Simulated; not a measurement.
# Charge state +1 of In_Ca in CaO (Fm-3m)

Wanted: the geometry of In_Ca at charge +1 in CaO (Fm-3m), and the states that it brings. We take a cell of 54 host atoms with 1 Ca taken out and 1 In put in.

Calculated with an electronic-structure code; plane-wave PAW DFT, r2SCAN; relaxation and single points of a defect supercell at fixed charge in a uniform background.

## Step 1: The starting structure

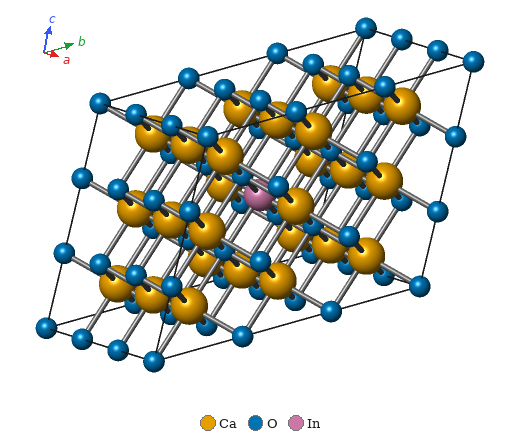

The starting structure, seen slightly off an axis (calcium orange, oxygen blue, indium pink). Bonds to atoms that aren't drawn are left out. Some periodic images of atoms are drawn too.

The cell holds 54 atoms: 26 Ca, 27 O and 1 In. Cell: a = 10.173 Å, b = 10.173 Å, c = 10.173 Å, α = 60.0°, β = 60.0°, γ = 60.0°. It derives from CaO (space group Fm-3m). Nearest the centre at fractional (0.667, 0.667, 0.333): In51 at 0.00 Å, O28 at 2.40 Å, O44 at 2.40 Å, O32 at 2.40 Å, O34 at 2.40 Å, O46 at 2.40 Å, O50 at 2.40 Å, Ca21 at 3.39 Å. The cell carries charge +1.

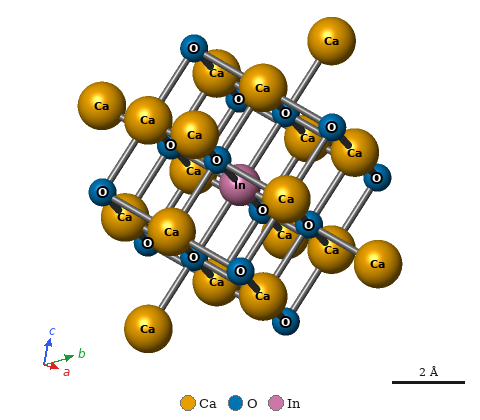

The atoms within 5 Å of the centre.

Structure file:

```xyz
54
Lattice="0.0000 7.1931 7.1931 7.1931 0.0000 7.1931 7.1931 7.1931 0.0000" Properties=species:S:1:pos:R:3 pbc="T T T"
Ca    0.0000    0.0000    0.0000
O     2.3977    2.3977    2.3977
Ca    2.3977    2.3977    0.0000
O     4.7954    4.7954    2.3977
Ca    4.7954    4.7954    0.0000
O     7.1931    7.1931    2.3977
Ca    2.3977    0.0000    2.3977
O     4.7954    2.3977    4.7954
Ca    4.7954    2.3977    2.3977
O     7.1931    4.7954    4.7954
Ca    7.1931    4.7954    2.3977
O     9.5908    7.1931    4.7954
Ca    4.7954    0.0000    4.7954
O     7.1931    2.3977    7.1931
Ca    7.1931    2.3977    4.7954
O     9.5908    4.7954    7.1931
Ca    9.5908    4.7954    4.7954
O    11.9885    7.1931    7.1931
Ca    0.0000    2.3977    2.3977
O     2.3977    4.7954    4.7954
Ca    2.3977    4.7954    2.3977
O     4.7954    7.1931    4.7954
Ca    4.7954    7.1931    2.3977
O     7.1931    9.5908    4.7954
Ca    2.3977    2.3977    4.7954
O     4.7954    4.7954    7.1931
Ca    4.7954    4.7954    4.7954
O     7.1931    7.1931    7.1931
Ca    7.1931    7.1931    4.7954
O     9.5908    9.5908    7.1931
Ca    4.7954    2.3977    7.1931
O     7.1931    4.7954    9.5908
Ca    7.1931    4.7954    7.1931
O     9.5908    7.1931    9.5908
Ca    9.5908    7.1931    7.1931
O    11.9885    9.5908    9.5908
Ca    0.0000    4.7954    4.7954
O     2.3977    7.1931    7.1931
Ca    2.3977    7.1931    4.7954
O     4.7954    9.5908    7.1931
Ca    4.7954    9.5908    4.7954
O     7.1931   11.9885    7.1931
Ca    2.3977    4.7954    7.1931
O     4.7954    7.1931    9.5908
Ca    4.7954    7.1931    7.1931
O     7.1931    9.5908    9.5908
Ca    7.1931    9.5908    7.1931
O     9.5908   11.9885    9.5908
Ca    4.7954    4.7954    9.5908
O     7.1931    7.1931   11.9885
In    7.1931    7.1931    9.5908
O     9.5908    9.5908   11.9885
Ca    9.5908    9.5908    9.5908
O    11.9885   11.9885   11.9885
```

Screening for the image-charge correction: ε∞ = 3.85, ε0 = 16.67, computed on the host (DFPT, PBEsol, on the r2SCAN cell), and a cell off the functional's own equilibrium shifts the ionic part.

The cell's shortest repeat is 10.2 Å.

## Step 2: Relaxation, r2SCAN

Random displacements of about 0.05 Å break the site symmetry at the start, so that the relaxation can reach a distorted minimum if there is one. Forces are taken at one point at (¼, ¼, ¼). The cell holds 1 electron fewer than the neutral one, with a uniform background that keeps it neutral on the whole.

The input, qp1.relax/input.yaml:

```yaml
crystal:
  lattice:
    - [0.0, 2.39769239, 2.39769239]
    - [2.39769239, 0.0, 2.39769239]
    - [2.39769239, 2.39769239, 0.0]
  atoms:
    - { symbol: Ca, position: [0.0, 0.0, 0.0] }
    - { symbol: O, position: [0.5, 0.5, 0.5] }
  supercell: [3, 3, 3]
  defects: [{ substitution: { at: 50, symbol: In } }]
total_charge: 1
basis:
  ecutwfc: 500
  xc_grid: 2
hamiltonian:
  xc: r2scan
  pseudopotentials: { kind: paw, paw: { folder: soft_1 } }
kpoints:
  mp_grid: { grid: [1, 1, 1], shift: [0.25, 0.25, 0.25] }
scf:
  occupations: { method: fixed }
  max_iter: 80
output:
  forces: true
  charged_corrections: { epsilon: 3.85, static_epsilon: 16.67 }
relax:
  f_tol: 0.02
  max_steps: 80
  random_displacement: { amplitude: 0.05, seed: 8030 }
checkpoint:
  write: "../qp1.relax.run"
  compress: false
  write_wavefunctions: true
  write_every: 100000
```

Command:

```bash
> dft run input.yaml --threads 4 --pin off --max-ram 7536MiB --backend cpu --events-out ev --progress --plain --runs-dir out
```

Numbers of over 12 decimals in the logs are rounded to 6 here.

What it wrote:

```text
[... repeated set-up lines and file paths are left out, and long positions are rounded to six places ...]
Engine: dft, aarch64-unknown-linux-gnu
Pseudopotentials: kind: paw
Pseudopotential: Ca, paw, valence charge 10, recommended cutoff 500 eV (meta_gga), soft_1/Ca.paw
Pseudopotential: O, paw, valence charge 6, recommended cutoff 500 eV (meta_gga), soft_1/O.paw
Pseudopotential: In, paw, valence charge 13, recommended cutoff 500 eV (meta_gga), soft_1/In.paw
Functional definition: r2SCAN
  parameter k0 = 0.174
  parameter k1 = 0.065
  parameter a1 = 4.9479
  exchange = r2scan_x(k0 = k0, k1 = k1, a1 = a1)
  correlation = r2scan_c
Crystal: 54 atoms, lattice volume = 744.345 Å³
Basis set: ecut = 500 eV, 18883 PW (Γ), exchange–correlation on 150×150×150 points (8 copies of the dense FFT grid, shifted against one another)
Bands: 271, of which v1, the nominal top of the filled ones, is band 217 counted from 1 (216 counted from 0)
Symmetry: 1 space group operations
k-points: 1
Non-local potential: Ca, projectors of the file, l = 0: 3, l = 1: 2, l = 2: 2
Non-local potential: O, projectors of the file, l = 0: 2, l = 1: 2, l = 2: 1
Non-local potential: In, projectors of the file, l = 0: 2, l = 1: 2, l = 2: 2, l = 3: 1
PAW form: soft (Blöchl's): semilocal exchange-correlation on the pseudo side does not see the compensation charge
PAW frozen core: Ca, regenerated for the run's functional (the file was generated under x = pbe(κ = 0.804, μ = 0.219515), c = pbe(β = 0.066725))
PAW frozen core: O, regenerated for the run's functional (the file was generated under x = pbe(κ = 0.804, μ = 0.219515), c = pbe(β = 0.066725))
PAW frozen core: In, regenerated for the run's functional (the file was generated under x = pbe(κ = 0.804, μ = 0.219515), c = pbe(β = 0.066725))
PAW one-centre angular grid: Ca, 302 points (default); XC on 160 Gauss nodes
PAW one-centre angular grid: O, 302 points (default); XC on 160 Gauss nodes
PAW one-centre angular grid: In, 590 points (default); XC on 160 Gauss nodes
Initial density: superposition of atomic densities (chi_scale 0.1, normalization cell, long waves kept (reshape's long-wave potential 0.13 eV rms))
Initial wavefunctions: pseudopotential atomic-orbital guess
Functional: x = r2scan, c = r2scan; τ floored in thin density (d = 2e-4 eV/Å³)
SCF iter   1: F=—  HF=-68443.070152 eV  |F-HF|=—  |Δ(HF+E_count)|=         —  Δρ=8.56e-2  dr2=5.62e1  dr2_τ=1.23e0  ethr=3.10e-3  ⟨swp⟩=5.0  Hψ=834  notcnv=0  defer=54
preconditioner: auto → Resta (q_TF=auto, 2.494 Å⁻¹)  ε∞=3.1  [insulator: Δε(μ)=3.007 eV  Ē_g=18.174 eV  n_scr=180 (ndim 8)  ℏωp=26.6 eV  f_vac=0.000  ε∞_Penn≈3.1]
SCF iter   2: F=—  HF=-68435.684018 eV  |F-HF|=—  |Δ(HF+E_count)|=    7.39e0  Δρ=3.61e-2  dr2=1.21e1  dr2_τ=1.40e0  ethr=3.10e-3  ⟨swp⟩=4.0  Hψ=812  notcnv=0  defer=52
SCF iter   3: F=—  HF=-68435.055246 eV  |F-HF|=—  |Δ(HF+E_count)|=   6.29e-1  Δρ=1.81e-2  dr2=2.46e0  dr2_τ=2.24e-1  ethr=2.79e-3  ⟨swp⟩=5.0  Hψ=418  notcnv=0  defer=50
SCF iter   4: F=—  HF=-68435.672064 eV  |F-HF|=—  |Δ(HF+E_count)|=   6.17e-1  Δρ=4.85e-3  dr2=1.40e-1  dr2_τ=1.19e-2  ethr=5.68e-4  ⟨swp⟩=4.0  Hψ=514  notcnv=0  defer=51
SCF iter   5: F=—  HF=-68435.725463 eV  |F-HF|=—  |Δ(HF+E_count)|=   5.34e-2  Δρ=1.52e-3  dr2=1.51e-2  dr2_τ=1.67e-3  ethr=3.22e-5  ⟨swp⟩=5.0  Hψ=342  notcnv=0  defer=52
SCF iter   6: F=—  HF=-68435.724851 eV  |F-HF|=—  |Δ(HF+E_count)|=   6.12e-4  Δρ=7.20e-4  dr2=3.20e-3  dr2_τ=3.87e-4  ethr=3.48e-6  ⟨swp⟩=3.0  Hψ=338  notcnv=0  defer=52
SCF iter   7: F=—  HF=-68435.726344 eV  |F-HF|=—  |Δ(HF+E_count)|=   1.49e-3  Δρ=1.51e-4  dr2=1.09e-4  dr2_τ=1.50e-5  ethr=7.36e-7  ⟨swp⟩=2.0  Hψ=386  notcnv=0  defer=52
SCF iter   8: F=—  HF=-68435.726406 eV  |F-HF|=—  |Δ(HF+E_count)|=   6.18e-5  Δρ=8.01e-5  dr2=3.71e-5  dr2_τ=4.65e-6  ethr=2.51e-8  ⟨swp⟩=2.0  Hψ=335  notcnv=0  defer=52
SCF iter   9: F=-68435.726401 eV  HF=-68435.726401 eV  |F-HF|=5.39e-7  |Δ(HF+E_count)|=   4.40e-6  Δρ=2.08e-5  dr2=2.00e-6  dr2_τ=3.06e-7  ethr=2.30e-9  ⟨swp⟩=2.0  Hψ=827  notcnv=0
SCF 1 converged in 9 iterations: F = -68435.726401 eV  dr2 = 2.00e-6
  greatest PAW one-centre occupation: 0.995 electrons in one spin orbital (limit 2), on the Ca atom at site 52 (counted from 0), in its partial waves of l = 0
relax step   1: F+E_penalty+E_count = -68435.72640072 eV  Δ(F+E_penalty+E_count) = +0.000e0 eV  max|allowed force component| = 1.608e0 eV/Å  Δτ_max = 0.0000 Å  (9 SCF iters, dr2 threshold 1.00e-5 eV, accepted)
[... the SCF cycles and remarks between the steps are left out from here to the last step ...]
relax step   2: F+E_penalty+E_count = -68436.12386790 eV  Δ(F+E_penalty+E_count) = -3.975e-1 eV  max|allowed force component| = 1.045e0 eV/Å  Δτ_max = 0.1947 Å  (7 SCF iters, dr2 threshold 1.00e-4 eV, accepted)
relax step   3: F+E_penalty+E_count = -68436.83269827 eV  Δ(F+E_penalty+E_count) = -7.088e-1 eV  max|allowed force component| = 8.600e-2 eV/Å  Δτ_max = 0.0950 Å  (6 SCF iters, dr2 threshold 6.83e-5 eV, accepted)
relax step   4: F+E_penalty+E_count = -68436.83525690 eV  Δ(F+E_penalty+E_count) = -2.559e-3 eV  max|allowed force component| = 7.062e-3 eV/Å  Δτ_max = 0.0086 Å  (6 SCF iters, dr2 threshold 4.62e-7 eV, accepted)
iter 1 solved again at ethr=2.76e-11 eV; its pass at ethr=3.10e-3 eV (dr2=1.20e-7 eV) is discarded
SCF iter   1: F=—  HF=-68436.835257 eV  |F-HF|=—  |Δ(HF+E_count)|=         —  Δρ=4.95e-6  dr2=1.21e-7  dr2_τ=1.77e-8  ethr=2.76e-11  ⟨swp⟩=1.0  Hψ=662  notcnv=0  defer=47
SCF iter   2: F=-68436.835257 eV  HF=-68436.835257 eV  |F-HF|=9.58e-9  |Δ(HF+E_count)|=   5.89e-9  Δρ=2.04e-6  dr2=1.70e-8  dr2_τ=4.82e-9  ethr=2.30e-11  ⟨swp⟩=2.0  Hψ=693  notcnv=0
SCF 5 converged in 2 iterations: F = -68436.835257 eV  dr2 = 1.70e-8
relax step   5: F+E_penalty+E_count = -68436.83525695 eV  Δ(F+E_penalty+E_count) = -5.013e-8 eV  max|allowed force component| = 7.021e-3 eV/Å  Δτ_max = 0.0000 Å  (2 SCF iters, accepted)
NSCF: frozen V_eff on 1 k-points
the band table was solved once a step of the walk had ended and its energy, with any forces and stress, was formed, with the checks that follow a solve (1242 applications of the Hamiltonian). They found nothing against the state; [...]
iter 1 solved again at ethr=3.93e-12 eV; its pass at ethr=3.10e-3 eV (dr2=1.71e-8 eV) is discarded
SCF iter   1: F=—  HF=-68436.835257 eV  |F-HF|=—  |Δ(HF+E_count)|=         —  Δρ=2.04e-6  dr2=1.69e-8  dr2_τ=4.82e-9  ethr=3.93e-12  ⟨swp⟩=1.0  Hψ=753  notcnv=0
SCF iter   2: F=-68436.835257 eV  HF=-68436.835257 eV  |F-HF|=4.79e-9  |Δ(HF+E_count)|=   8.22e-9  Δρ=1.13e-6  dr2=5.86e-9  dr2_τ=8.12e-10  ethr=3.90e-12  ⟨swp⟩=3.0  Hψ=573  notcnv=0
SCF 6 converged in 2 iterations: F = -68436.835257 eV  dr2 = 5.86e-9
NSCF: frozen V_eff on 1 k-points
the band table was solved once a step of the walk had ended and its energy, with any forces and stress, was formed, with the checks that follow a solve (876 applications of the Hamiltonian). They found nothing against the state; [...]
SCF converged after 2 iterations
Free energy (F): -68436.835257 eV
Harris-Foulkes:  -68436.835257 eV  (|F-HF|=4.79e-9)
Internal energy: -68436.835257 eV  (E = F + TS)
E sigma→0 (E₀):  -68436.835257 eV
Fermi energy:    7.440082 eV
--- Per-component energies (eV) ---
  E_band       = -2937.731009
  E_kinetic    = 11466.362720
  E_local      = -24364.241521  (includes V_loc(G=0)·N_el)
  E_nonlocal   = 4052.854216
  E_hartree    = 8172.793704
  E_xc         = -5395.688631
  E_vxc        = -7591.377086  (∫ρ·V_xc dr)
  E_paw        = -31333.991597  (= ΣΔE_a)
  E_vpaw       = -3314.123683  (= ΣTr[D̂ρ^β])
  E_aug_tail   = 0.007173  (compensation charges beyond the density's cutoff)
  E_vtau       = 467.200163  (kinetic-family band-sum trace: ∫τ·v_τ [+ j·A + Jᵃ·Aᵃ] dr)
  E_ewald      = -31029.297157
  E_core_change = -5.634165  (= ΣΔE_core)
  E_smearing   = -0.000000  (= −TS)
  E_closure    = -0.000000  (closes the sum)
  E_deformation_potential = 19.295120  (in the stress; not in F)
  Σ components = -68436.835257   (vs F -68436.835257, Δ=0.00e0)
--- Forces (eV/Å), atoms counted from 1 ---
  atom   1  Ca     0.00174712     0.00274211    -0.00058479
  atom   2  O      0.00004931    -0.00083334    -0.00054923
  [... 25 atoms left out ...]
  atom  28  O      0.00262089     0.00318588     0.00575129
  [... 3 atoms left out ...]
  atom  32  O      0.00718363     0.00489833     0.00288098
  atom  33  Ca     0.00152569     0.00264852     0.00104503
  atom  34  O     -0.00391128    -0.00525412    -0.00151058
  atom  35  Ca    -0.00055988     0.00230099     0.00179322
  [... 8 atoms left out ...]
  atom  44  O      0.00604890     0.00623791     0.00048642
  atom  45  Ca     0.00245543     0.00189565     0.00083451
  atom  46  O     -0.00485418    -0.00626970    -0.00379499
  [... 3 atoms left out ...]
  atom  50  O     -0.00014747    -0.00256296    -0.00592737
  atom  51  In    -0.00009047     0.00014917     0.00099786
  [... 3 atoms left out ...]
  max |Σ_I F_I| component: 7.67e-2 eV/Å
--- Charged-cell corrections in eV (Makov–Payne, q = +1.000 e, ε = 16.670) ---
  F (periodic)     = -68436.835257  (uncorrected; the corrections below are reported, never added to it)
  E_corr1          = +0.137647  (monopole, q²α_M/2εL)
  F Makov-Payne    = -68436.697610  (F + E_corr1; no measured alignment; for a localised charge, not one spread in a band: unchecked)
  no potential alignment in this run, which stands beside a crystal: run the host's input off dft write-host-input, and read the two finished runs by dft place-levels (neither reads a slab, a wire or a sheet, whose cell leaves a vacuum)
--- Band table (eV) ---
  k-point 0: bands = ["-31.5857", "-31.5485", "-31.5463", "-31.5462", [... 263 left out ...] "15.8149", "15.9671", "15.9674", "15.9835"]
--- Relaxed structure (5 steps of the walk, 5 accepted, 0 SCFs on fresh bases) ---
  F+E_penalty+E_count = -68436.83525695 eV   max|allowed force component| = 7.021e-3 eV/Å
  atoms:
    - { symbol: Ca, position: [0.000336, 0.000826, -4.2622429458059256e-5] }
    - { symbol: O, position: [0.166507, 0.166953, 0.166672] }
    [... 25 atoms left out ...]
    - { symbol: O, position: [0.508011, 0.508460, 0.492272] }
    [... 3 atoms left out ...]
    - { symbol: O, position: [0.508061, 0.825147, 0.175498] }
    - { symbol: Ca, position: [0.332469, 0.666872, 0.333909] }
    - { symbol: O, position: [0.508215, 0.825311, 0.492434] }
    - { symbol: Ca, position: [0.332474, 0.666915, 0.667943] }
    [... 8 atoms left out ...]
    - { symbol: O, position: [0.824760, 0.508509, 0.175459] }
    - { symbol: Ca, position: [0.666413, 0.332944, 0.333911] }
    - { symbol: O, position: [0.824912, 0.508653, 0.492447] }
    [... 3 atoms left out ...]
    - { symbol: O, position: [0.824951, 0.825353, 0.175656] }
    - { symbol: In, position: [0.666465, 0.666897, 0.333973] }
    [... 3 atoms left out ...]
```

The job ended after 88 s (4 threads of Arm Neoverse V1, shared host; peak memory 1.9 GiB; 5.6 min of CPU time).

The steps of the relaxation:

| step | energy less that of the first step (eV) | largest force component (eV/Å) |
| --- | --- | --- |
| 1 | 0.0000 | 1.6081 |
| 2 | -0.3975 | 1.0453 |
| 3 | -1.1063 | 0.0860 |
| 4 | -1.1089 | 0.0071 |
| 5 | -1.1089 | 0.0070 |

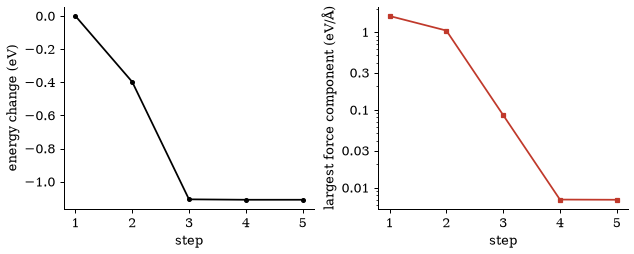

Energy and largest force along the relaxation.

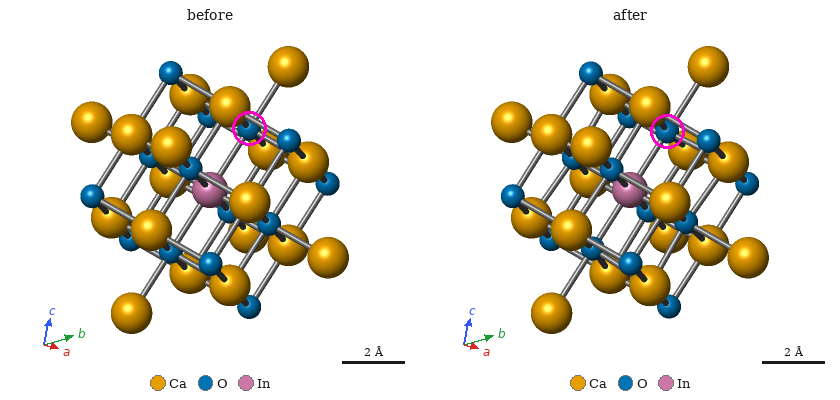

Before and after: the atoms that start within 5 Å of the centre. O34, which moves most, is ringed if it is among them.

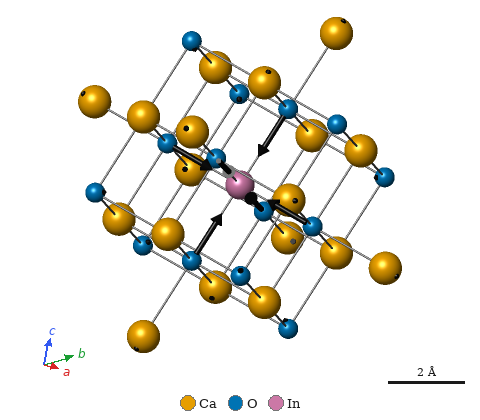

Displacements in the relaxation from the typed sites near the centre, exaggerated, the mean shift taken out; the longest in the cell stands for 0.12 Å.

The atoms that moved most (Å, from the sites as typed, ahead of the random displacement, the mean shift of all atoms taken out):

| atom | dx | dy | dz | length |
| --- | --- | --- | --- | --- |
| O34 | -0.118 | 0.002 | 0.001 | 0.118 |
| O32 | -0.002 | 0.118 | -0.001 | 0.118 |
| O28 | -0.001 | -0.001 | 0.118 | 0.118 |
| O44 | 0.118 | -0.002 | -0.001 | 0.118 |
| O50 | 0.001 | 0.001 | -0.118 | 0.118 |
| O46 | 0.002 | -0.118 | 0.001 | 0.118 |
| O40 | 0.005 | -0.005 | 0.006 | 0.009 |
| O20 | -0.005 | 0.005 | -0.005 | 0.009 |

The largest force component ends at 0.0070 eV/Å, within the tolerance of 0.02 eV/Å. The energy fell by 1.11 eV, counted from the randomly displaced start.

Neighbours of In51 at the end:

| atom | distance (Å) |
| --- | --- |
| O34 | 2.279 |
| O32 | 2.279 |
| O28 | 2.279 |
| O44 | 2.280 |
| O46 | 2.280 |
| O50 | 2.280 |
| Ca47 | 3.397 |
| Ca37 | 3.397 |
| Ca35 | 3.397 |
| Ca9 | 3.397 |
| Ca13 | 3.398 |
| Ca21 | 3.398 |
| Ca45 | 3.398 |
| Ca39 | 3.398 |
| Ca53 | 3.398 |
| Ca33 | 3.398 |

(Continued in part 2 of 2.)

[Logs are printed without paths, hosts, clocks, repeated set-up lines and the standing remarks that a program may print on its own settings, such as how far it seeks lower states.]

[Hosts, paths, dates, database ids (printed as entryN), source tags and the programs' standing remarks are cut or masked in the printed files.]

[A defect's name tells the site on which it was built; relaxed atoms can leave that site.]

[For some hosts the program warned that the k-mesh of the response run may be too coarse for force constants and the static dielectric constant; such warnings are not shown here.]
